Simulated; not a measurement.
Run report: Al$_{9}$N, geometry relaxation (part 1 of 2)

Al$_{9}$N (slab, 10 atoms in the cell), computed with DFT PBE, scalar-relativistic, plane waves, PAW, PAW set soft_1, no spin polarisation.

The structure derives from a Materials Project entry. The input holds or restrains some coordinates. Forces given for the steps count only the free coordinates.

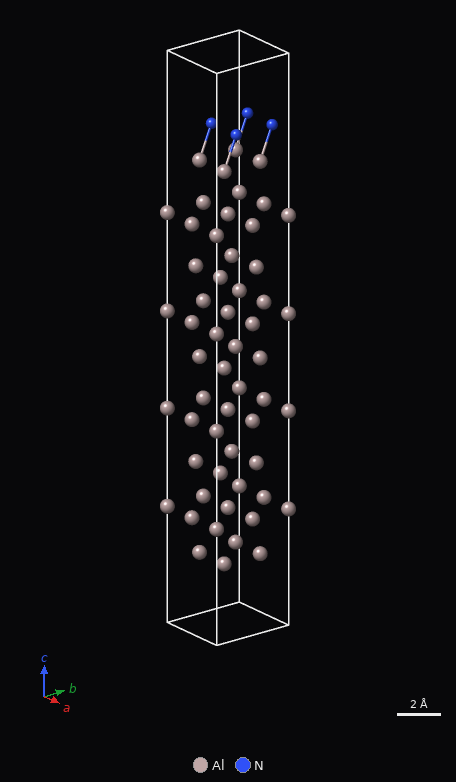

Fig. 1: The structure as given in the input (ball-and-stick view of the 2 × 2 repeat of the cell, with the vacuum cut short, seen slightly off an axis). An atom can appear more than once, as a periodic image.

## The input
```yaml
crystal:
  lattice:
    - [2.8535431553, 0.0, 0.0]
    - [-1.4267715776, 2.4712408633, 0.0]
    - [0.0, 0.0, 34.2605581613]
  atoms:
    - { symbol: Al, position: [0.3333333333, 0.6666666667, 0.1167523302] }
    - { symbol: Al, position: [0.0, 0.0, 0.1852090271] }
    - { symbol: Al, position: [0.6666666667, 0.3333333333, 0.2536657239] }
    - { symbol: Al, position: [0.0, 0.0, 0.3221224208] }
    - { symbol: Al, position: [0.3333333333, 0.6666666667, 0.3899858396] }
    - { symbol: Al, position: [0.0, 0.0, 0.457816855] }
    - { symbol: Al, position: [0.6666666667, 0.3333333333, 0.5268325041] }
    - { symbol: Al, position: [0.0, 0.0, 0.595090174] }
    - { symbol: Al, position: [0.3333333333, 0.6666666667, 0.6643370506] }
    - { symbol: "N", position: [0.3333333333, 1.0, 0.71092823] }
basis:
  ecutwfc: 420
kpoints:
  mp_grid: { grid: [9, 9, 1] }
hamiltonian:
  xc: pbe
  pseudopotentials: { kind: paw, paw: { folder: soft_1 } }
scf:
  occupations: { method: gaussian, width: 0.1 }
output:
  forces: true
  eigenvalues: true
  write_density: true
  write_potential: true
  elf: true
  volumetric_format: npy
relax:
  adjacent_minimum: "off"
  f_tol: 0.025
  max_steps: 16
  constraints: [{ sites: [0, 1, 2, 3, 4, 5, 6, 7, 8] }, { sites: [9], fix: xy }]
efield:
  axis: 3
  dipole_correction: true
  ramp_width: 0.04
```

Run as:
```bash
dft run input.yaml --threads 1 --pin off --max-ram 3072MiB --backend cpu --events-out ev --progress --plain --runs-dir out
```

## What the program printed
```
Engine: dft, aarch64-unknown-linux-gnu
Pseudopotentials: kind: paw
Pseudopotential: Al, paw, valence charge 3, recommended cutoff 420 eV (normal), [file]
Pseudopotential: N, paw, valence charge 5, recommended cutoff 420 eV (normal), [file]
Functional definition: PBE
  parameter kappa = 0.804
  parameter beta = 0.06672455060314922
  exchange = pbe_x(kappa = kappa, mu = beta*pi^2/3)
  correlation = pbe_c(beta = beta)
Crystal: 10 atoms, lattice volume = 241.598 Å³
Basis set: ecut = 420 eV, 4735 PW (Γ), exchange–correlation on 40×40×480 points (8 copies of the dense FFT grid, shifted against one another)
Bands: 26, of which v1, the nominal top of the filled ones, is band 16 counted from 1 (15 counted from 0)
Symmetry: 1 space group operations
Space group: P1 (ITA 1), of the structure as read, at distance tolerance 6.2e-5 Å
k-points: 41 of 81 (time reversal used)
Non-local potential: Al, projectors of the file, l = 0: 2, l = 1: 2, l = 2: 1
Non-local potential: N, projectors of the file, l = 0: 2, l = 1: 2, l = 2: 1
PAW form: soft (Blöchl's): semilocal exchange-correlation on the pseudo side does not see the compensation charge
PAW one-centre angular grid: Al, 110 points (default); XC on 64 Gauss nodes
PAW one-centre angular grid: N, 110 points (default); XC on 64 Gauss nodes
Initial density: superposition of atomic densities (neutral atoms: chi_scale 0, normalization atom)
Initial wavefunctions: pseudopotential atomic-orbital guess
Functional: x = pbe(κ = 0.804, μ = 0.2195149727645171), c = pbe(β = 0.06672455060314922)
SCF iter   1: F=—  HF=-5220.618818 eV  |F-HF|=—  |Δ(HF+E_count)|=         —  Δρ=6.86e-2  dr2=1.47e2  ethr=3.10e-3  p=-0.000 e·Å  D=-5.92e-8 V/Å  ΔV_dip=0.00 eV  dr2_dipole=1.87e2  V_vac-E_F(+/−)=7.32/7.32 eV  ⟨swp⟩=9.6  Hψ=7283  notcnv=0  defer=4
efield: sawtooth ramp at fractional position 0.8938 (placed from the atoms, in the widest stretch of the axis that holds none; the zero of the levels goes with the place), width 0.0400; the density the first Hamiltonian is built on has a dipole p = -0.000 e·Å; the dipole correction subtracts the counter field D = -5.92e-8 V/Å, which shifts the + side's vacuum level by +0.00 eV against the − side's; the planar-averaged density in the ramp window peaks in size at 2.3e-6 e/Å³
preconditioner: auto → LDOS  [metal: Δε(μ)=0.020 eV  Ē_g=7.598 eV  σ=0.100 eV  W_gap=0.11  n_scr=20 (ndim 8)  ℏωp=13.5 eV  f_vac=0.287  D(μ)=3.50/eV (n_scr^D=16)  β→1.0]
SCF iter   2: F=—  HF=-5235.126228 eV  |F-HF|=—  |Δ(HF+E_count)|=    1.45e1  Δρ=1.26e-1  dr2=8.90e2  ethr=3.10e-3  p=-0.409 e·Å  D=-3.07e-1 V/Å  ΔV_dip=10.50 eV  dr2_dipole=1.00e3  V_vac-E_F(+/−)=12.63/2.12 eV  ⟨swp⟩=6.3  Hψ=3573  notcnv=0  defer=154  recentre
SCF iter   3: F=—  HF=-5218.151750 eV  |F-HF|=—  |Δ(HF+E_count)|=    1.70e1  Δρ=2.17e-2  dr2=1.28e1  ethr=3.10e-3  p=-0.055 e·Å  D=-4.14e-2 V/Å  ΔV_dip=1.42 eV  dr2_dipole=2.10e1  V_vac-E_F(+/−)=7.39/5.97 eV  ⟨swp⟩=3.4  Hψ=2660  notcnv=0  defer=154
SCF iter   4: F=—  HF=-5217.838843 eV  |F-HF|=—  |Δ(HF+E_count)|=   3.13e-1  Δρ=1.68e-2  dr2=8.17e0  ethr=3.10e-3  p=-0.144 e·Å  D=-1.08e-1 V/Å  ΔV_dip=3.71 eV  dr2_dipole=7.63e0  V_vac-E_F(+/−)=8.14/4.44 eV  ⟨swp⟩=2.4  Hψ=1656  notcnv=0  defer=142
SCF iter   5: F=—  HF=-5217.761007 eV  |F-HF|=—  |Δ(HF+E_count)|=   7.78e-2  Δρ=6.06e-3  dr2=1.40e0  ethr=3.10e-3  p=-0.153 e·Å  D=-1.14e-1 V/Å  ΔV_dip=3.92 eV  dr2_dipole=1.86e0  V_vac-E_F(+/−)=8.06/4.14 eV  ⟨swp⟩=1.6  Hψ=1257  notcnv=0  defer=143
SCF iter   6: F=—  HF=-5217.757644 eV  |F-HF|=—  |Δ(HF+E_count)|=   3.36e-3  Δρ=4.22e-3  dr2=7.59e-1  ethr=3.10e-3  p=-0.155 e·Å  D=-1.16e-1 V/Å  ΔV_dip=3.98 eV  dr2_dipole=9.90e-1  V_vac-E_F(+/−)=8.09/4.11 eV  ⟨swp⟩=1.1  Hψ=1213  notcnv=0  defer=139
SCF iter   7: F=—  HF=-5217.750404 eV  |F-HF|=—  |Δ(HF+E_count)|=   7.24e-3  Δρ=7.17e-4  dr2=1.50e-2  ethr=2.37e-3  p=-0.160 e·Å  D=-1.20e-1 V/Å  ΔV_dip=4.10 eV  dr2_dipole=2.02e-2  V_vac-E_F(+/−)=8.16/4.06 eV  ⟨swp⟩=1.4  Hψ=1042  notcnv=0  defer=139
SCF iter   8: F=—  HF=-5217.748054 eV  |F-HF|=—  |Δ(HF+E_count)|=   2.35e-3  Δρ=3.13e-4  dr2=3.14e-3  ethr=4.68e-5  p=-0.161 e·Å  D=-1.21e-1 V/Å  ΔV_dip=4.14 eV  dr2_dipole=3.34e-3  V_vac-E_F(+/−)=8.19/4.05 eV  ⟨swp⟩=1.6  Hψ=1424  notcnv=0  defer=144
SCF iter   9: F=—  HF=-5217.748068 eV  |F-HF|=—  |Δ(HF+E_count)|=   1.39e-5  Δρ=1.46e-4  dr2=4.23e-4  ethr=9.81e-6  p=-0.161 e·Å  D=-1.21e-1 V/Å  ΔV_dip=4.13 eV  dr2_dipole=3.53e-4  V_vac-E_F(+/−)=8.18/4.05 eV  ⟨swp⟩=1.1  Hψ=951  notcnv=0  defer=144
SCF iter  10: F=-5217.748064 eV  HF=-5217.748070 eV  |F-HF|=6.52e-6  |Δ(HF+E_count)|=   1.88e-6  Δρ=3.85e-5  dr2=7.82e-6  ethr=4.88e-8  p=-0.161 e·Å  D=-1.20e-1 V/Å  ΔV_dip=4.13 eV  dr2_dipole=9.00e-7  V_vac-E_F(+/−)=8.18/4.05 eV  ⟨swp⟩=27.4  Hψ=13549  notcnv=0
SCF 1 converged in 10 iterations: F = -5217.748064 eV  dr2 = 7.82e-6
  Residual-converged pass: ⟨swp⟩=1.1  Hψ=1238  notcnv=0  max |occ|·‖R‖ = 7.0e-9 eV (tolerance 1.0e-8 eV)  dr2=7.82e-6  dr2_onsite=9.53e-8  max |Δocc| = 1.6e-10
  greatest PAW one-centre occupation: 0.849 electrons in one spin orbital (limit 2), on the N atom at site 9 (counted from 0), in its partial waves of l = 0
relax step   1: F+E_penalty+E_count = -5217.74806374 eV  Δ(F+E_penalty+E_count) = +0.000e0 eV  max|allowed force component| = 1.504e0 eV/Å  Δτ_max = 0.0000 Å  (10 SCF iters, dr2 threshold 1.56e-5 eV, accepted)
Initial density: handed on by an earlier stage of this run
Initial wavefunctions: those handed on with the density
SCF iter   1: F=—  HF=-5217.851301 eV  |F-HF|=—  |Δ(HF+E_count)|=         —  Δρ=1.17e-2  dr2=4.41e0  ethr=3.10e-3  p=-0.161 e·Å  D=-1.20e-1 V/Å  ΔV_dip=4.13 eV  dr2_dipole=4.57e0  V_vac-E_F(+/−)=8.24/4.11 eV  ⟨swp⟩=2.0  Hψ=1899  notcnv=0  defer=104
efield: sawtooth ramp at fractional position 0.8938 (handed on by an earlier solve), width 0.0400; the density the first Hamiltonian is built on has a dipole p = -0.161 e·Å; the dipole correction subtracts the counter field D = -1.20e-1 V/Å, which shifts the + side's vacuum level by +4.13 eV against the − side's; the planar-averaged density in the ramp window peaks in size at 3.1e-6 e/Å³
preconditioner: auto → LDOS  [metal: Δε(μ)=0.047 eV  Ē_g=7.233 eV  σ=0.100 eV  W_gap=0.26  n_scr=20 (ndim 8)  ℏωp=13.5 eV  f_vac=0.297  D(μ)=6.45/eV (n_scr^D=22)  β→1.0]
SCF iter   2: F=—  HF=-5217.811852 eV  |F-HF|=—  |Δ(HF+E_count)|=   3.94e-2  Δρ=2.32e-3  dr2=9.52e-3  ethr=3.10e-3  p=-0.163 e·Å  D=-1.22e-1 V/Å  ΔV_dip=4.18 eV  dr2_dipole=2.25e-3  V_vac-E_F(+/−)=8.25/4.08 eV  ⟨swp⟩=1.1  Hψ=1405  notcnv=0  defer=110
SCF iter   3: F=—  HF=-5217.816438 eV  |F-HF|=—  |Δ(HF+E_count)|=   4.59e-3  Δρ=7.37e-4  dr2=1.20e-3  ethr=2.97e-5  p=-0.164 e·Å  D=-1.23e-1 V/Å  ΔV_dip=4.21 eV  dr2_dipole=9.42e-5  V_vac-E_F(+/−)=8.27/4.06 eV  ⟨swp⟩=2.2  Hψ=1736  notcnv=0  defer=137
SCF iter   4: F=—  HF=-5217.816327 eV  |F-HF|=—  |Δ(HF+E_count)|=   1.11e-4  Δρ=2.91e-4  dr2=6.46e-4  ethr=3.74e-6  p=-0.163 e·Å  D=-1.22e-1 V/Å  ΔV_dip=4.18 eV  dr2_dipole=3.65e-4  V_vac-E_F(+/−)=8.25/4.06 eV  ⟨swp⟩=2.0  Hψ=1289  notcnv=0  defer=130
SCF iter   5: F=-5217.816289 eV  HF=-5217.816318 eV  |F-HF|=2.88e-5  |Δ(HF+E_count)|=   8.79e-6  Δρ=7.52e-5  dr2=2.65e-5  ethr=3.13e-7  p=-0.163 e·Å  D=-1.22e-1 V/Å  ΔV_dip=4.17 eV  dr2_dipole=7.70e-6  V_vac-E_F(+/−)=8.24/4.06 eV  ⟨swp⟩=22.5  Hψ=12970  notcnv=0
SCF 2 converged in 5 iterations: F = -5217.816289 eV  dr2 = 2.65e-5
relax step   2: F+E_penalty+E_count = -5217.81628948 eV  Δ(F+E_penalty+E_count) = -6.823e-2 eV  max|allowed force component| = 9.870e-1 eV/Å  Δτ_max = 0.0545 Å  (5 SCF iters, dr2 threshold 1.00e-4 eV, accepted)
SCF iter   1: F=—  HF=-5217.988443 eV  |F-HF|=—  |Δ(HF+E_count)|=         —  Δρ=2.11e-2  dr2=1.50e1  ethr=3.10e-3  p=-0.163 e·Å  D=-1.22e-1 V/Å  ΔV_dip=4.17 eV  dr2_dipole=1.50e1  V_vac-E_F(+/−)=8.35/4.18 eV  ⟨swp⟩=2.7  Hψ=2705  notcnv=0  defer=136
efield: sawtooth ramp at fractional position 0.8938 (handed on by an earlier solve), width 0.0400; the density the first Hamiltonian is built on has a dipole p = -0.163 e·Å; the dipole correction subtracts the counter field D = -1.22e-1 V/Å, which shifts the + side's vacuum level by +4.17 eV against the − side's; the planar-averaged density in the ramp window peaks in size at 3.4e-6 e/Å³
preconditioner: auto → LDOS  [metal: Δε(μ)=0.004 eV  Ē_g=7.294 eV  σ=0.100 eV  W_gap=0.02  n_scr=20 (ndim 8)  ℏωp=13.5 eV  f_vac=0.299  D(μ)=5.16/eV (n_scr^D=20)  β→1.0]
SCF iter   2: F=—  HF=-5217.879752 eV  |F-HF|=—  |Δ(HF+E_count)|=   1.09e-1  Δρ=1.25e-2  dr2=3.39e0  ethr=3.10e-3  p=-0.171 e·Å  D=-1.28e-1 V/Å  ΔV_dip=4.38 eV  dr2_dipole=3.79e0  V_vac-E_F(+/−)=8.42/4.03 eV  ⟨swp⟩=1.4  Hψ=1450  notcnv=0  defer=141
SCF iter   3: F=—  HF=-5217.855527 eV  |F-HF|=—  |Δ(HF+E_count)|=   2.42e-2  Δρ=1.76e-3  dr2=6.63e-2  ethr=3.10e-3  p=-0.168 e·Å  D=-1.26e-1 V/Å  ΔV_dip=4.31 eV  dr2_dipole=8.67e-2  V_vac-E_F(+/−)=8.39/4.08 eV  ⟨swp⟩=1.1  Hψ=962  notcnv=0  defer=141
SCF iter   4: F=—  HF=-5217.853298 eV  |F-HF|=—  |Δ(HF+E_count)|=   2.23e-3  Δρ=5.62e-4  dr2=1.73e-3  ethr=2.07e-4  p=-0.166 e·Å  D=-1.24e-1 V/Å  ΔV_dip=4.25 eV  dr2_dipole=1.84e-4  V_vac-E_F(+/−)=8.33/4.09 eV  ⟨swp⟩=2.0  Hψ=1511  notcnv=0  defer=154
SCF iter   5: F=—  HF=-5217.853506 eV  |F-HF|=—  |Δ(HF+E_count)|=   2.08e-4  Δρ=1.07e-4  dr2=1.25e-4  ethr=5.42e-6  p=-0.166 e·Å  D=-1.24e-1 V/Å  ΔV_dip=4.25 eV  dr2_dipole=4.19e-5  V_vac-E_F(+/−)=8.34/4.09 eV  ⟨swp⟩=1.8  Hψ=1315  notcnv=0  defer=152
SCF iter   6: F=-5217.853492 eV  HF=-5217.853525 eV  |F-HF|=3.32e-5  |Δ(HF+E_count)|=   1.92e-5  Δρ=5.61e-5  dr2=2.48e-5  ethr=1.90e-7  p=-0.165 e·Å  D=-1.24e-1 V/Å  ΔV_dip=4.25 eV  dr2_dipole=1.21e-5  V_vac-E_F(+/−)=8.33/4.09 eV  ⟨swp⟩=23.4  Hψ=12755  notcnv=0
SCF 3 converged in 6 iterations: F = -5217.853492 eV  dr2 = 2.48e-5
  greatest PAW one-centre occupation: 0.848 electrons in one spin orbital (limit 2), on the N atom at site 9 (counted from 0), in its partial waves of l = 0
relax step   3: F+E_penalty+E_count = -5217.85349211 eV  Δ(F+E_penalty+E_count) = -3.720e-2 eV  max|allowed force component| = 2.905e-1 eV/Å  Δτ_max = 0.0964 Å  (6 SCF iters, dr2 threshold 6.09e-5 eV, accepted)
iter 1 solved again at ethr=2.10e-3 eV; its pass at ethr=3.10e-3 eV (dr2=6.71e-1 eV) is discarded
SCF iter   1: F=—  HF=-5217.861791 eV  |F-HF|=—  |Δ(HF+E_count)|=         —  Δρ=4.45e-3  dr2=6.67e-1  ethr=2.10e-3  p=-0.165 e·Å  D=-1.24e-1 V/Å  ΔV_dip=4.25 eV  dr2_dipole=6.86e-1  V_vac-E_F(+/−)=8.31/4.07 eV  ⟨swp⟩=1.0  Hψ=3117  notcnv=0  defer=15
efield: sawtooth ramp at fractional position 0.8938 (handed on by an earlier solve), width 0.0400; the density the first Hamiltonian is built on has a dipole p = -0.165 e·Å; the dipole correction subtracts the counter field D = -1.24e-1 V/Å, which shifts the + side's vacuum level by +4.25 eV against the − side's; the planar-averaged density in the ramp window peaks in size at 3.9e-6 e/Å³
preconditioner: auto → LDOS  [metal: Δε(μ)=0.008 eV  Ē_g=7.225 eV  σ=0.100 eV  W_gap=0.04  n_scr=20 (ndim 8)  ℏωp=13.5 eV  f_vac=0.299  D(μ)=6.80/eV (n_scr^D=24)  β→1.0]
SCF iter   2: F=—  HF=-5217.855225 eV  |F-HF|=—  |Δ(HF+E_count)|=   6.57e-3  Δρ=7.43e-4  dr2=4.38e-3  ethr=2.08e-3  p=-0.165 e·Å  D=-1.23e-1 V/Å  ΔV_dip=4.22 eV  dr2_dipole=3.73e-3  V_vac-E_F(+/−)=8.30/4.08 eV  ⟨swp⟩=1.1  Hψ=917  notcnv=0  defer=15
SCF iter   3: F=—  HF=-5217.856338 eV  |F-HF|=—  |Δ(HF+E_count)|=   1.11e-3  Δρ=4.15e-4  dr2=1.57e-3  ethr=1.37e-5  p=-0.164 e·Å  D=-1.23e-1 V/Å  ΔV_dip=4.21 eV  dr2_dipole=1.09e-3  V_vac-E_F(+/−)=8.30/4.08 eV  ⟨swp⟩=2.0  Hψ=1494  notcnv=0  defer=48
SCF iter   4: F=—  HF=-5217.856246 eV  |F-HF|=—  |Δ(HF+E_count)|=   9.23e-5  Δρ=9.35e-5  dr2=8.63e-5  ethr=4.91e-6  p=-0.165 e·Å  D=-1.23e-1 V/Å  ΔV_dip=4.22 eV  dr2_dipole=6.75e-5  V_vac-E_F(+/−)=8.31/4.08 eV  ⟨swp⟩=1.4  Hψ=1068  notcnv=0  defer=48
iter 5 did not close the SCF: its close was put off until two iterations running show no level that it waits for move by more than its bar (scf_convergence_deferred on its scf_iter line)
SCF iter   5: F=-5217.856268 eV  HF=-5217.856268 eV  |F-HF|=1.72e-7  |Δ(HF+E_count)|=   2.23e-5  Δρ=2.63e-5  dr2=2.57e-6  ethr=2.29e-8  p=-0.165 e·Å  D=-1.23e-1 V/Å  ΔV_dip=4.23 eV  dr2_dipole=3.28e-7  V_vac-E_F(+/−)=8.31/4.08 eV  ⟨swp⟩=21.6  Hψ=12476  notcnv=0
SCF iter   6: F=-5217.856267 eV  HF=-5217.856270 eV  |F-HF|=2.33e-6  |Δ(HF+E_count)|=   1.33e-6  Δρ=1.17e-5  dr2=1.48e-6  ethr=8.04e-9  p=-0.165 e·Å  D=-1.23e-1 V/Å  ΔV_dip=4.23 eV  dr2_dipole=1.16e-6  V_vac-E_F(+/−)=8.31/4.08 eV  ⟨swp⟩=12.7  Hψ=9547  notcnv=0
SCF 4 converged in 6 iterations: F = -5217.856267 eV  dr2 = 1.48e-6
relax step   4: F+E_penalty+E_count = -5217.85626737 eV  Δ(F+E_penalty+E_count) = -2.775e-3 eV  max|allowed force component| = 3.513e-3 eV/Å  Δτ_max = 0.0189 Å  (6 SCF iters, dr2 threshold 7.31e-6 eV, accepted)
iter 1 solved again at ethr=4.86e-9 eV; its pass at ethr=3.10e-3 eV (dr2=1.56e-6 eV) is discarded
SCF iter   1: F=—  HF=-5217.856261 eV  |F-HF|=—  |Δ(HF+E_count)|=         —  Δρ=1.20e-5  dr2=1.55e-6  ethr=4.86e-9  p=-0.165 e·Å  D=-1.23e-1 V/Å  ΔV_dip=4.23 eV  dr2_dipole=1.21e-6  V_vac-E_F(+/−)=8.31/4.08 eV  ⟨swp⟩=1.0  Hψ=3116  notcnv=0
efield: sawtooth ramp at fractional position 0.8938 (handed on by an earlier solve), width 0.0400; the density the first Hamiltonian is built on has a dipole p = -0.165 e·Å; the dipole correction subtracts the counter field D = -1.23e-1 V/Å, which shifts the + side's vacuum level by +4.23 eV against the − side's; the planar-averaged density in the ramp window peaks in size at 4.1e-6 e/Å³
preconditioner: auto → LDOS  [metal: Δε(μ)=0.013 eV  Ē_g=7.235 eV  σ=0.100 eV  W_gap=0.07  n_scr=20 (ndim 8)  ℏωp=13.5 eV  f_vac=0.299  D(μ)=7.05/eV (n_scr^D=24)  β→1.0]
SCF iter   2: F=—  HF=-5217.856270 eV  |F-HF|=—  |Δ(HF+E_count)|=   8.37e-6  Δρ=5.17e-6  dr2=2.09e-7  ethr=4.83e-9  p=-0.165 e·Å  D=-1.23e-1 V/Å  ΔV_dip=4.23 eV  dr2_dipole=1.06e-7  V_vac-E_F(+/−)=8.31/4.08 eV  ⟨swp⟩=2.7  Hψ=1651  notcnv=0
SCF iter   3: F=-5217.856270 eV  HF=-5217.856270 eV  |F-HF|=1.56e-9  |Δ(HF+E_count)|=   1.24e-7  Δρ=2.44e-6  dr2=3.44e-8  ethr=3.13e-10  p=-0.165 e·Å  D=-1.23e-1 V/Å  ΔV_dip=4.23 eV  dr2_dipole=1.92e-8  V_vac-E_F(+/−)=8.31/4.08 eV  ⟨swp⟩=12.1  Hψ=7813  notcnv=0
SCF 5 converged in 3 iterations: F = -5217.856270 eV  dr2 = 3.44e-8
relax step   5: F+E_penalty+E_count = -5217.85626981 eV  Δ(F+E_penalty+E_count) = -2.435e-6 eV  max|allowed force component| = 2.707e-3 eV/Å  Δτ_max = 0.0000 Å  (3 SCF iters, accepted)
```

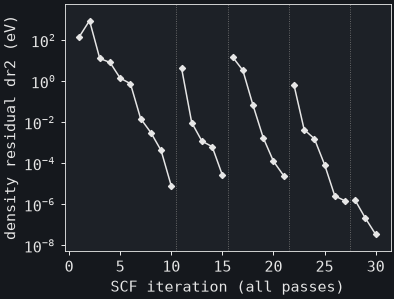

Fig. 2: Convergence of the self-consistent field: density residual dr2 against the SCF iteration. The dotted lines part the SCF passes of the relaxation: geometry steps, rejected trials and re-solves on a re-selected basis. The 5 passes take 3 to 10 iterations each, 30 in all.

The PBE relaxation behind this (10 atoms in its input) took 4.9 min of wall time on one thread of Arm Neoverse N1, with a peak memory of 0.53 GiB. The host was shared with other jobs. The program was a development build.
